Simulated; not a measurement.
# The series with 47 electrons, Pr¹²⁺ to Md⁵⁴⁺, part 2 of 2

Aim: how levels and radii change as the nucleus grows at a fixed number of electrons, each ion in its NIST ground configuration.

The radial solver; scalar-relativistic Kohn-Sham, SCAN, spin-polarised, spherical densities, finite nucleus; open shells are filled with parallel spins first. In the logs a row gives level, spin channel, occupation and eigenvalue; Etot, Ekin, Encl (electron-nucleus), Eh (Hartree) and Exc are energies, all in hartree; err is the last residual, it the number of iterations. The steps go on from the part before.

## 10. Bi³⁶⁺, [Kr] 4d10 4f1

The run's settings:

```text
Z 83
configuration [Kr] 4d10 4f1 5s0 5p0 5d0
relativity scalar-relativistic
functional scan,scan
spin polarised
nucleus finite rms 5.5211 fm
c 137.035999084
```

Output:

```text
1s      1   1.0000       -3386.82845565
2s      1   1.0000        -653.17273790
2p      1   3.0000        -566.37216310
3s      1   1.0000        -198.17129803
3p      1   3.0000        -173.17241803
3d      1   5.0000        -148.19635409
4s      1   1.0000         -81.54291764
4p      1   3.0000         -72.66983434
4d      1   5.0000         -62.88156695
4f      1   1.0000         -53.02944147
5s      1   0.0000         -43.08157511
5p      1   0.0000         -39.36755973
5d      1   0.0000         -35.11901916
1s      2   1.0000       -3386.82865194
2s      2   1.0000        -653.16879292
2p      2   3.0000        -566.36900054
3s      2   1.0000        -198.10162153
3p      2   3.0000        -173.09821676
3d      2   5.0000        -148.13702400
4s      2   1.0000         -81.44199740
4p      2   3.0000         -72.57486150
4d      2   5.0000         -62.78258178
4f      2   0.0000         -52.90721066
5s      2   0.0000         -43.01633336
5p      2   0.0000         -39.30061800
5d      2   0.0000         -35.05061195
Etot -20806.528516072744
Ekin 23680.33309140493
Encl -49413.4263053629
Eh 5263.849306615595
Exc -337.28460873036903
err 1.7964342720303876e-06
it 12
```

Highest occupied level: 4f up at -1443.0 eV.

## 11. Rn³⁹⁺, [Kr] 4d10 4f1

The run's settings:

```text
Z 86
configuration [Kr] 4d10 4f1 5s0 5p0 5d0
relativity scalar-relativistic
functional scan,scan
spin polarised
nucleus finite rms 5.6915 fm
c 137.035999084
```

Output:

```text
1s      1   1.0000       -3685.54257138
2s      1   1.0000        -721.30549085
2p      1   3.0000        -620.73506408
3s      1   1.0000        -222.18269906
3p      1   3.0000        -193.50819954
3d      1   5.0000        -166.21750766
4s      1   1.0000         -92.89420848
4p      1   3.0000         -82.71227822
4d      1   5.0000         -71.97011297
4f      1   1.0000         -61.39044095
5s      1   0.0000         -49.57219390
5p      1   0.0000         -45.27293986
5d      1   0.0000         -40.55786546
1s      2   1.0000       -3685.54276932
2s      2   1.0000        -721.30115966
2p      2   3.0000        -620.73149351
3s      2   1.0000        -222.10794878
3p      2   3.0000        -193.42769030
3d      2   5.0000        -166.15303315
4s      2   1.0000         -92.78752285
4p      2   3.0000         -82.61268036
4d      2   5.0000         -71.86593631
4f      2   0.0000         -61.26012827
5s      2   0.0000         -49.50461989
5p      2   0.0000         -45.20362692
5d      2   0.0000         -40.48670626
Etot -22660.596350609798
Ekin 26096.314571296218
Encl -53934.98362719496
Eh 5532.435562480574
Exc -354.36285719162606
err 2.1287017367559413e-06
it 12
```

Highest occupied level: 4f up at -1670.5 eV.

## 12. Ac⁴²⁺, [Kr] 4d10 4f1

The run's settings:

```text
Z 89
configuration [Kr] 4d10 4f1 5s0 5p0 5d0
relativity scalar-relativistic
functional scan,scan
spin polarised
nucleus finite rms 5.6697 fm
c 137.035999084
```

Output:

```text
1s      1   1.0000       -4002.63959317
2s      1   1.0000        -794.48533540
2p      1   3.0000        -677.97321271
3s      1   1.0000        -247.99550071
3p      1   3.0000        -215.08200576
3d      1   5.0000        -185.27948818
4s      1   1.0000        -105.10251453
4p      1   3.0000         -93.41777572
4d      1   5.0000         -81.64963538
4f      1   1.0000         -70.32078866
5s      1   0.0000         -56.55941805
5p      1   0.0000         -51.59023553
5d      1   0.0000         -46.37588555
1s      2   1.0000       -4002.63979309
2s      2   1.0000        -794.48065554
2p      2   3.0000        -677.96923867
3s      2   1.0000        -247.91603379
3p      2   3.0000        -214.99530339
3d      2   5.0000        -185.20990722
4s      2   1.0000        -104.98986262
4p      2   3.0000         -93.31353581
4d      2   5.0000         -81.54029466
4f      2   0.0000         -70.18242849
5s      2   0.0000         -56.48936095
5p      2   0.0000         -51.51842907
5d      2   0.0000         -46.30189617
Etot -24615.480321566156
Ekin 28713.353391775214
Encl -58761.27942277613
Eh 5804.264698624907
Exc -371.8189891901459
err 2.568097602645644e-06
it 12
```

Highest occupied level: 4f up at -1913.5 eV.

## 13. U⁴⁵⁺, [Kr] 4d10 4f1

The run's settings:

```text
Z 92
configuration [Kr] 4d10 4f1 5s0 5p0 5d0
relativity scalar-relativistic
functional scan,scan
spin polarised
nucleus finite rms 5.8571 fm
c 137.035999084
```

Output:

```text
1s      1   1.0000       -4338.83477098
2s      1   1.0000        -873.01817366
2p      1   3.0000        -738.14198361
3s      1   1.0000        -275.69983682
3p      1   3.0000        -237.91593105
3d      1   5.0000        -205.38624817
4s      1   1.0000        -118.20187829
4p      1   3.0000        -104.79589889
4d      1   5.0000         -91.92249597
4f      1   1.0000         -79.81994967
5s      1   0.0000         -64.05909947
5p      1   0.0000         -58.32417558
5d      1   0.0000         -52.57429376
1s      2   1.0000       -4338.83497309
2s      2   1.0000        -873.01318549
2p      2   3.0000        -738.13761265
3s      2   1.0000        -275.61602362
3p      2   3.0000        -237.82315300
3d      2   5.0000        -205.31159572
4s      2   1.0000        -118.08302042
4p      2   3.0000        -104.68697585
4d      2   5.0000         -91.80800649
4f      2   0.0000         -79.67357579
5s      2   0.0000         -63.98641769
5p      2   0.0000         -58.24976591
5d      2   0.0000         -52.49740567
Etot -26674.288564124432
Ekin 31545.88689548052
Encl -63910.07409251767
Eh 6079.5794549994325
Exc -389.68082208670944
err 3.101905446580809e-06
it 12
```

The top filled level is 4f up, -2172.0 eV.

## 14. Am⁴⁸⁺, [Kr] 4d10 4f1

The run's settings:

```text
Z 95
configuration [Kr] 4d10 4f1 5s0 5p0 5d0
relativity scalar-relativistic
functional scan,scan
spin polarised
nucleus finite rms 5.9048 fm
c 137.035999084
```

Output:

```text
1s      1   1.0000       -4695.98765015
2s      1   1.0000        -957.42899485
2p      1   3.0000        -801.29458750
3s      1   1.0000        -305.43995892
3p      1   3.0000        -262.03208575
3d      1   5.0000        -226.54078350
4s      1   1.0000        -132.24360175
4p      1   3.0000        -116.85653176
4d      1   5.0000        -102.79097646
4f      1   1.0000         -89.88739598
5s      1   0.0000         -72.09422031
5p      1   0.0000         -65.47978586
5d      1   0.0000         -59.15441803
1s      2   1.0000       -4695.98785470
2s      2   1.0000        -957.42374460
2p      2   3.0000        -801.28982854
3s      2   1.0000        -305.35221312
3p      2   3.0000        -261.93335230
3d      2   5.0000        -226.46109227
4s      2   1.0000        -132.11824709
4p      2   3.0000        -116.74286879
4d      2   5.0000        -102.67134591
4f      2   0.0000         -89.73304153
5s      2   0.0000         -72.01877538
5p      2   0.0000         -65.40267103
5d      2   0.0000         -59.07456962
Etot -28843.11785761279
Ekin 34626.40219189515
Encl -69420.28693766244
Eh 6358.776476902568
Exc -408.0095887480616
err 5.846033254985886e-06
it 11
```

4f up is the highest filled level (-2446.0 eV).

## 15. Cf⁵¹⁺, [Kr] 4d10 4f1

The run's settings:

```text
Z 98
configuration [Kr] 4d10 4f1 5s0 5p0 5d0
relativity scalar-relativistic
functional scan,scan
spin polarised
nucleus finite rms 5.8435 fm
c 137.035999084
```

Output:

```text
1s      1   1.0000       -5075.82091143
2s      1   1.0000       -1048.26332822
2p      1   3.0000        -867.48897702
3s      1   1.0000        -337.36775941
3p      1   3.0000        -287.45467536
3d      1   5.0000        -248.74683264
4s      1   1.0000        -147.28231851
4p      1   3.0000        -129.61046835
4d      1   5.0000        -114.25773794
4f      1   1.0000        -100.52293662
5s      1   0.0000         -80.68947222
5p      1   0.0000         -73.06256796
5d      1   0.0000         -66.11782013
1s      2   1.0000       -5075.82111867
2s      2   1.0000       -1048.25786602
2p      2   3.0000        -867.48384093
3s      2   1.0000        -337.27653573
3p      2   3.0000        -287.35011503
3d      2   5.0000        -248.66213578
4s      2   1.0000        -147.15014065
4p      2   3.0000        -129.49199890
4d      2   5.0000        -114.13296924
4f      2   0.0000        -100.36063404
5s      2   0.0000         -80.61112769
5p      2   0.0000         -72.98265266
5d      2   0.0000         -66.03495541
Etot -31127.895189379302
Ekin 37988.1619771211
Encl -75331.4261949597
Eh 6642.233647947134
Exc -426.864619487836
err 7.240111627785889e-06
it 11
```

Highest occupied level: 4f up at -2735.4 eV.

## 16. Md⁵⁴⁺, [Kr] 4d10 4f1

The run's settings:

```text
Z 101
configuration [Kr] 4d10 4f1 5s0 5p0 5d0
relativity scalar-relativistic
functional scan,scan
spin polarised
nucleus finite rms 5.8921 fm
c 137.035999084
```

Output:

```text
1s      1   1.0000       -5479.58937293
2s      1   1.0000       -1146.02302867
2p      1   3.0000        -936.78973616
3s      1   1.0000        -371.62664389
3p      1   3.0000        -314.21061128
3d      1   5.0000        -272.00930107
4s      1   1.0000        -163.37070364
4p      1   3.0000        -143.06961215
4d      1   5.0000        -126.32594735
4f      1   1.0000        -111.72679564
5s      1   0.0000         -89.86901302
5p      1   0.0000         -81.07856650
5d      1   0.0000         -73.46632849
1s      2   1.0000       -5479.58958301
2s      2   1.0000       -1146.01740508
2p      2   3.0000        -936.78423502
3s      2   1.0000        -371.53242427
3p      2   3.0000        -314.10036509
3d      2   5.0000        -271.91963521
4s      2   1.0000        -163.23134168
4p      2   3.0000        -142.94625235
4d      2   5.0000        -126.19603229
4f      2   0.0000        -111.55657503
5s      2   0.0000         -89.78762960
5p      2   0.0000         -80.99575587
5d      2   0.0000         -73.38039270
Etot -33533.527503551515
Ekin 41658.92540670368
Encl -81676.42634128779
Eh 6930.267731830026
Exc -446.29430079743173
err 9.07027561152749e-06
it 11
```

The top filled level is 4f up, -3040.2 eV.

## 17. Summary of results

This closing draws on all 2 parts.

| ion | E (hartree) | ε(5s down, empty) (eV) | ε(5p up, empty) (eV) | ε(5p down, empty) (eV) | ε(5d up, empty) (eV) | ε(5d down, empty) (eV) | <r>(5d down) (bohr) |
| --- | --- | --- | --- | --- | --- | --- | --- |
| Sm¹⁵⁺ | -10359.6176 | -282.60 | -252.73 | -251.16 | -208.06 | -206.57 | 1.339 |
| Tb¹⁸⁺ | -11599.1169 | -373.92 | -337.18 | -335.62 | -283.76 | -282.25 | 1.180 |
| Er²¹⁺ | -12919.1353 | -476.79 | -432.45 | -430.87 | -369.94 | -368.39 | 1.057 |
| Lu²⁴⁺ | -14321.7437 | -591.33 | -538.50 | -536.89 | -466.49 | -464.90 | 0.9586 |
| W²⁷⁺ | -15809.2259 | -717.72 | -655.35 | -653.70 | -573.36 | -571.70 | 0.8780 |
| Ir³⁰⁺ | -17383.9623 | -856.19 | -783.05 | -781.34 | -690.51 | -688.79 | 0.8104 |
| Hg³³⁺ | -19048.6982 | -1007.0 | -921.65 | -919.89 | -817.93 | -816.14 | 0.7529 |
| Bi³⁶⁺ | -20806.5285 | -1170.5 | -1071.2 | -1069.4 | -955.64 | -953.78 | 0.7032 |
| Rn³⁹⁺ | -22660.5964 | -1347.1 | -1231.9 | -1230.1 | -1103.6 | -1101.7 | 0.6597 |
| Ac⁴²⁺ | -24615.4803 | -1537.2 | -1403.8 | -1401.9 | -1262.0 | -1259.9 | 0.6215 |
| U⁴⁵⁺ | -26674.2886 | -1741.2 | -1587.1 | -1585.1 | -1430.6 | -1428.5 | 0.5874 |
| Am⁴⁸⁺ | -28843.1179 | -1959.7 | -1781.8 | -1779.7 | -1609.7 | -1607.5 | 0.5569 |
| Cf⁵¹⁺ | -31127.8952 | -2193.5 | -1988.1 | -1986.0 | -1799.2 | -1796.9 | 0.5294 |
| Md⁵⁴⁺ | -33533.5275 | -2443.2 | -2206.3 | -2204.0 | -1999.1 | -1996.8 | 0.5045 |

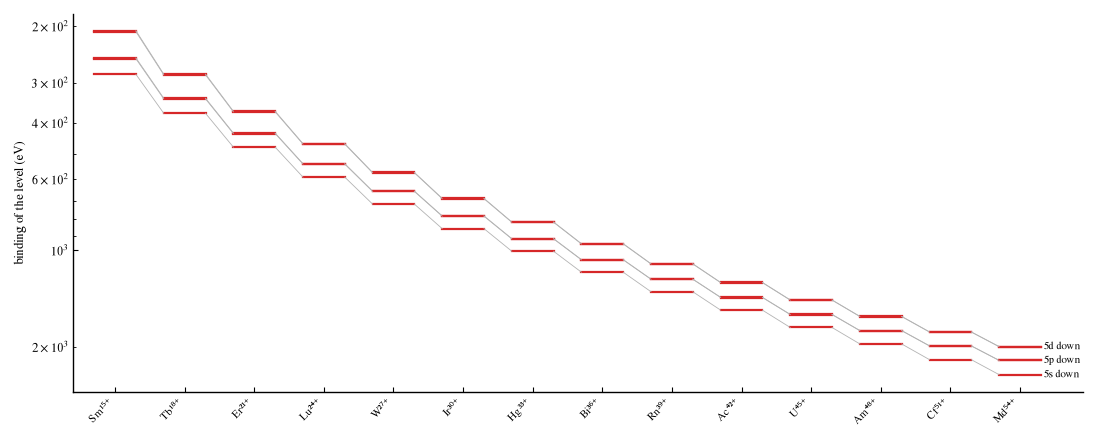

The outer levels along the series, on a logarithmic scale; empty levels red.

In words: From Sm¹⁵⁺ to Md⁵⁴⁺ the 5d down level deepens by a factor 9.67 and shrinks by a factor 2.65. The order of these tabulated levels, which need not hold every outer shell, does not change along the series.

Timing: 15 timed runs behind this (1 unconverged or failed) lasted 0.15 to 1.9 s of wall time each (median 0.17 s), on one thread (processor not recorded).
